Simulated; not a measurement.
# SnAs (Fm-3m): phonon-mediated transition temperature

Aim: the phonon-mediated transition temperature of SnAs (Fm-3m) at ambient pressure, over a range of μ*. The cell shown first is a relaxed one, from steps not shown here.

Program: an electronic-structure code. Level of theory: DFT PBEsol, scalar-relativistic, plane waves, PseudoDojo norm-conserving pseudopotentials, in the first sound run; inputs show where later runs differ. Results are calculated unless marked as measured.

Experimental background.

“Electronic Band Structure and Superconducting Properties of SnAs” (2019, arxiv:1910.07426) reports for SnAs, by resistivity (Bridgman-grown crystal No. 1): superconducting transition temperature (resistive transition in zero field) 3.6 K.

Most raw output is cut from this account.

## Step 1: The cell after earlier relaxation steps

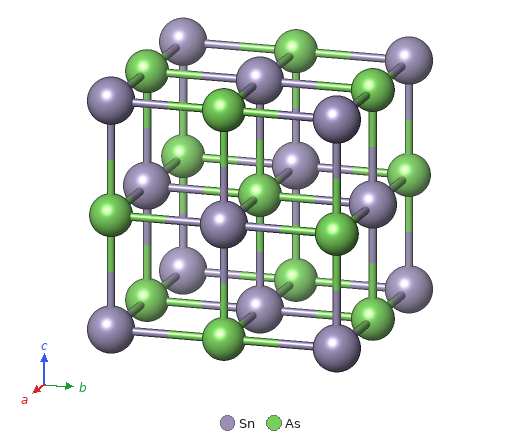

The cell as given, slightly off an axis (tin purple, arsenic green). This picture shows the conventional cell, with its axes. Some periodic images of atoms are drawn too.

As a file:

```cif
data_structure
_symmetry_space_group_name_H-M 'Fm-3m'
_symmetry_Int_Tables_number 225
_cell_length_a 5.7133
_cell_length_b 5.7133
_cell_length_c 5.7133
_cell_angle_alpha 90.000
_cell_angle_beta 90.000
_cell_angle_gamma 90.000
_cell_volume 186.49
loop_
_atom_site_label
_atom_site_type_symbol
_atom_site_symmetry_multiplicity
_atom_site_Wyckoff_symbol
_atom_site_fract_x
_atom_site_fract_y
_atom_site_fract_z
_atom_site_occupancy
Sn1 Sn 4 a 0.00000 0.00000 0.00000 1
As1 As 4 b 0.50000 0.00000 0.00000 1
```

## Step 2: Coupling and resistivity: PseudoDojo files

The run that gives the couplings also evaluates McMillan's and Allen and Dynes's formulas and, where asked, the Eliashberg equations, over a range of μ*.

Contents of input.yaml:

```yaml
crystal:
  lattice:
    - [0.0, 2.8566523363, 2.8566523363]
    - [2.8566523363, 0.0, 2.8566523363]
    - [2.8566523363, 2.8566523363, 0.0]
  atoms:
    - { symbol: Sn, position: [0.0, 0.0, 0.0] }
    - { symbol: As, position: [0.5, 0.5, 0.5] }
kpoints:
  mp_grid: { grid: [6, 6, 6] }
hamiltonian:
  xc: pbesol
  pseudopotentials: { kind: nc, accuracy: standard }
scf:
  occupations: { method: methfessel_paxton, width: 0.2 }
output:
  eigenvalues: true
phonons:
  method: dfpt
  qmesh: [2, 2, 2]
  temperatures: { t_max: 1000, t_step: 50 }
  qpath:
    path:
      - [[0.0, 0.0, 0.0], [0.5, 0.0, 0.5], [0.625, 0.25, 0.625]]
      - [[0.375, 0.375, 0.75], [0.0, 0.0, 0.0], [0.5, 0.5, 0.5], [0.5, 0.25, 0.75], [0.5, 0.0, 0.5]]
    npoints: 10
  electrical_resistivity:
    mesh: [12, 12, 12]
    temperatures: [20.0, 50.0, 80.0, 100.0, 150.0, 200.0, 273.0, 300.0, 400.0, 500.0, 600.0, 800.0]
  superconductivity: { mesh: [12, 12, 12], eliashberg_equations: false }
```

The run is started by

```console
dft run input.yaml --threads 4 --pin off --max-ram 10240MiB --backend cpu --events-out ev --progress --plain --runs-dir out
```

It took 94 s on 4 threads of Arm Neoverse V2, shared host; peak memory 1.9 GiB.

Numbers from this step:

| Quantity | Value |
| --- | --- |
| volume per atom | 23.31 Å³ |
| metallic on mesh | yes |
| gap on the k-mesh | 0 eV |
| zero point energy | 0.03835 eV/cell |
| share of imaginary modes in the plain interpolation between solved wavevectors | 0 |
| highest frequency, solved or plainly interpolated | 155.5 cm⁻¹ |
| Debye temperature (second moment) | 197 K |
| resistivity at 300 K | 8.414 μΩ cm |
| coupling constant λ | 0.4757 |
| density of states at the Fermi level | 0.3326 states/eV a spin and cell |
| log mean phonon energy ħω_log | 13.97 meV |
| transport coupling constant λ_tr | 0.5222, 0.5222, 0.5222 (xx, yy, zz) |
| Drude plasma energy | 8.495, 8.495, 8.495 eV (xx, yy, zz) |
| resistivity times mean free path | 9.726, 9.726, 9.726 × 10⁻¹⁶ Ω m² (xx, yy, zz) |
| second-moment phonon energy ħω₂ | 15.05 meV |
| coupling λ by branch | 0.0376, 0.0536, 0.0599, 0.124, 0.0989, 0.102 (branches by rank of frequency) |

Transition temperatures:

```csv
μ*,McMillan Tc (K),Allen–Dynes Tc (K)
0.08,2.19,2.23
0.1,1.61,1.64
0.12,1.12,1.14
0.13,0.917,0.932
0.14,0.736,0.748
0.16,0.445,0.452
0.2,0.114,0.115
```

## Step 3: Coupling and resistivity: finite displacements

Finite displacements in a supercell are the other road to force constants and couplings; here with the base functional.

This step: DFT PBEsol, scalar-relativistic, plane waves, PAW.

input.yaml, as its differences from that of step 2:

```diff
@@ -2,5 +2,5 @@
   lattice:
-    - [0.0, 2.8566523363, 2.8566523363]
-    - [2.8566523363, 0.0, 2.8566523363]
-    - [2.8566523363, 2.8566523363, 0.0]
+    - [0.0, 2.857509013, 2.857509013]
+    - [2.857509013, 0.0, 2.857509013]
+    - [2.857509013, 2.857509013, 0.0]
   atoms:
@@ -12,3 +12,2 @@
   xc: pbesol
-  pseudopotentials: { kind: nc, accuracy: standard }
 scf:
@@ -18,4 +17,4 @@
 phonons:
-  method: dfpt
-  qmesh: [2, 2, 2]
+  method: fd
+  supercell: [2, 2, 2]
   temperatures: { t_max: 1000, t_step: 50 }
```

Elapsed: 42 s, on 4 threads; peak memory 1.6 GiB.

This step gave:

```yaml
volume_per_atom: 23.33 Å³
zero_point_energy: 0.03817 eV/cell
highest_frequency_solved_or_plainly_interpolated: 155.4 cm⁻¹
debye_temperature_second_moment: 196 K
resistivity_at_300_k: 8.453 μΩ cm
coupling_constant_lambda: 0.4774
density_of_states_at_the_fermi_level: 0.3328 states/eV a spin and cell
log_mean_phonon_energy_omega_log: 13.98 meV
transport_coupling_constant_lambda_tr: 0.5242, 0.5242, 0.5242 (xx, yy, zz)
drude_plasma_energy: 8.491, 8.491, 8.491 eV (xx, yy, zz)
resistivity_times_mean_free_path: 9.732, 9.732, 9.732 × 10⁻¹⁶ Ω m² (xx, yy, zz)
coupling_lambda_by_branch: 0.0374, 0.0537, 0.0605, 0.123, 0.1, 0.102 (branches by rank of frequency)
```

Transition temperatures:

```csv
μ*,McMillan Tc (K),Allen–Dynes Tc (K)
0.08,2.22,2.26
0.1,1.63,1.66
0.12,1.14,1.16
0.13,0.935,0.951
0.14,0.752,0.765
0.16,0.457,0.464
0.2,0.118,0.12
```

## Step 4: Resistivity: r2SCAN at its own relaxed cell

The functional sets the lattice constant, the bands and the force constants.

This step: DFT r2SCAN, scalar-relativistic, plane waves, PAW.

input.yaml, as its differences from that of step 3:

```diff
@@ -2,5 +2,5 @@
   lattice:
-    - [0.0, 2.857509013, 2.857509013]
-    - [2.857509013, 0.0, 2.857509013]
-    - [2.857509013, 2.857509013, 0.0]
+    - [0.0, 2.8752523955, 2.8752523955]
+    - [2.8752523955, 0.0, 2.8752523955]
+    - [2.8752523955, 2.8752523955, 0.0]
   atoms:
@@ -11,3 +11,3 @@
 hamiltonian:
-  xc: pbesol
+  xc: r2scan
 scf:
@@ -17,4 +17,4 @@
 phonons:
-  method: fd
-  supercell: [2, 2, 2]
+  method: dfpt
+  qmesh: [2, 2, 2]
   temperatures: { t_max: 1000, t_step: 50 }
```

Wall time 1.7 min (4 threads); peak memory 2.6 GiB; 6.6 min of CPU time.

Numbers from this step:

```
volume per atom                                   : 23.77 Å³
zero point energy                                 : 0.03698 eV/cell
highest frequency, solved or plainly interpolated : 158 cm⁻¹
Debye temperature (second moment)                 : 189 K
resistivity at 300 K                              : 10.25 μΩ cm
coupling constant λ                               : 0.5551
density of states at the Fermi level              : 0.3259 states/eV a spin and cell
log mean phonon energy ħω_log                     : 13.85 meV
transport coupling constant λ_tr                  : 0.6304, 0.6304, 0.6304 (xx, yy, zz)
Drude plasma energy                               : 8.447, 8.447, 8.447 eV (xx, yy, zz)
resistivity times mean free path                  : 9.962, 9.962, 9.962 × 10⁻¹⁶ Ω m² (xx, yy, zz)
second-moment phonon energy ħω₂                   : 14.68 meV
coupling λ by branch                              : 0.0305, 0.0505, 0.0876, 0.15, 0.116, 0.121 (branches by rank of frequency)
```

Transition temperatures:

```csv
μ*,McMillan Tc (K),Allen–Dynes Tc (K)
0.08,3.61,3.7
0.1,2.87,2.93
0.12,2.21,2.25
0.13,1.91,1.95
0.14,1.63,1.66
0.16,1.15,1.17
0.2,0.472,0.479
```

The Eliashberg function α²F has structure finer than the step of the table below, so its rows give means over 1 meV, whole bins alone (the curve runs from 0.076 to 19.3 meV). Peaks (meV: height): α²F 16.6: 0.869, 18.0: 1.59; α²F tr 16.6: 1.02, 18.0: 1.89.

Eliashberg function α²F against phonon energy; means over each step:

```csv
phonon energy (meV),α²F,α²F tr
1,1.4e-5,0
2,2.6e-4,1.1e-4
3,0.00169,8.0e-4
4,0.00341,0.00196
5,0.00632,0.00452
6,0.0104,0.00870
7,0.0317,0.0283
8,0.0525,0.0440
9,0.0912,0.0797
10,0.125,0.122
11,0.213,0.234
12,0.227,0.254
13,0.236,0.268
14,0.354,0.426
15,0.442,0.550
16,0.602,0.728
17,0.677,0.791
18,0.849,0.996
```

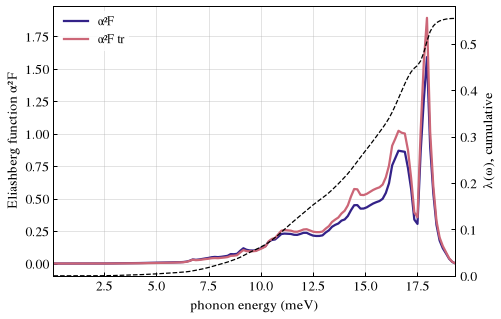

Eliashberg function α²F, plotted against phonon energy. The dashed line is the running λ.

The Eliashberg function α²F has structure finer than the step of the table below, so its rows give means over 1 meV, whole bins alone (the curve runs from 0.076 to 19.3 meV). Peaks (meV: height): α²F 16.6: 0.869, 18.0: 1.59; Sn 11.1: 0.138, 16.6: 0.170, 18.0: 0.229; As 16.9: 0.703, 18.0: 1.36.

The Eliashberg function α²F by phonon energy; means over each step:

```csv
phonon energy (meV),α²F,Sn,As
1,1.4e-5,3.0e-6,0
2,2.6e-4,1.7e-4,1.1e-4
3,0.00169,0.00103,6.4e-4
4,0.00341,0.00213,0.00128
5,0.00632,0.00388,0.00243
6,0.0104,0.00662,0.00380
7,0.0317,0.0230,0.00866
8,0.0525,0.0392,0.0133
9,0.0912,0.0711,0.0200
10,0.125,0.0896,0.0358
11,0.213,0.129,0.0840
12,0.227,0.128,0.0990
13,0.236,0.114,0.122
14,0.354,0.144,0.210
15,0.442,0.150,0.292
16,0.602,0.153,0.448
17,0.677,0.139,0.538
18,0.849,0.146,0.703
```

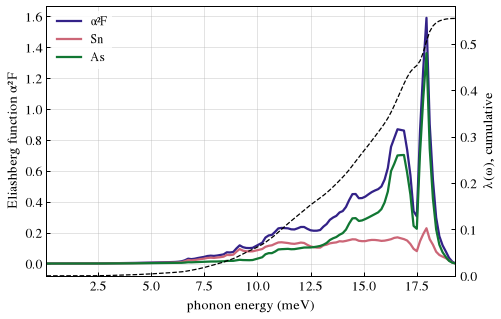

Eliashberg function α²F against phonon energy. The dashed line is the running λ.

## Step 5: Summary of results

```json
{
 "meshes": "q 2×2×2, k 6×6×6, scattering 12×12×12",
 "coupling constant λ": "0.555",
 "log mean phonon energy ħω_log": "13.8 meV",
 "Allen–Dynes Tc at μ* = 0.1": "2.93 K",
 "Allen–Dynes Tc at μ* = 0.13": "1.95 K"
}
```

**Reading.** In the last run (r2SCAN, q 2×2×2, k 6×6×6, scattering 12×12×12), with λ = 0.56 and ħω_log = 13.8 meV, Tc at μ* = 0.13 is 1.9 K by McMillan's formula and 1.9 K by Allen and Dynes's. Allen and Dynes's formula meets the measured 3.6 K at μ* near 0.08. Raising μ* from 0.10 to 0.16 lowers the Allen–Dynes value from 2.9 to 1.2 K. By the run's own test λ is not converged in the fine mesh: it moves by 6 % between the two finest, and by up to 16 % in the other runs. The run's transport test calls it not converged in the mesh; ρ(300 K) moves by 29 % in the component that moves most. λ of these runs moves by 6 to 16 % between their two finest meshes, and Tc by more, so small gaps between the runs or to the measured value rank nothing. These meshes are coarse. Over the runs, λ takes the values 0.476, 0.477 and 0.555, in the order shown. μ* is a typed number, phonons are harmonic, and spin fluctuations are left out; at μ* = 0.13 McMillan's formula turns 1 % in λ into about 4.2 % in Tc.

Comparison with the measured values:

| quantity | measured | Allen–Dynes, PBEsol, q 2×2×2, fine 12×12×12, PseudoDojo files | Allen–Dynes, PBEsol, q 2×2×2, fine 12×12×12, displacements | Allen–Dynes, r2SCAN, q 2×2×2, fine 12×12×12 |
| --- | --- | --- | --- | --- |
| superconducting transition temperature (μ* = 0.13) (kelvin) | 3.6 | 0.93 (-74.1 %) | 0.95 (-73.6 %) | 1.95 (-45.8 %) |

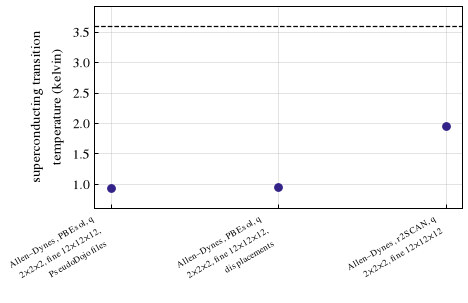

The superconducting transition temperature by level; the dashed line is the measured value.

Measured values from arxiv:1910.07426 (2019).

Verdict: For the superconducting transition temperature, of the levels listed nearest comes Allen–Dynes, r2SCAN, q 2×2×2, fine 12×12×12 (-45.8 %, a clear miss) and farthest Allen–Dynes, PBEsol, q 2×2×2, fine 12×12×12, PseudoDojo files (-74.1 %, a clear miss). Limits of convergence are named above.

[Logs are printed without paths, hosts, clocks, repeated set-up lines and the standing remarks that a program may print on its own settings, such as how far it seeks lower states.]

[Hosts, paths, dates, database ids (printed as entryN), source tags and the programs' standing remarks are cut or masked in the printed files.]
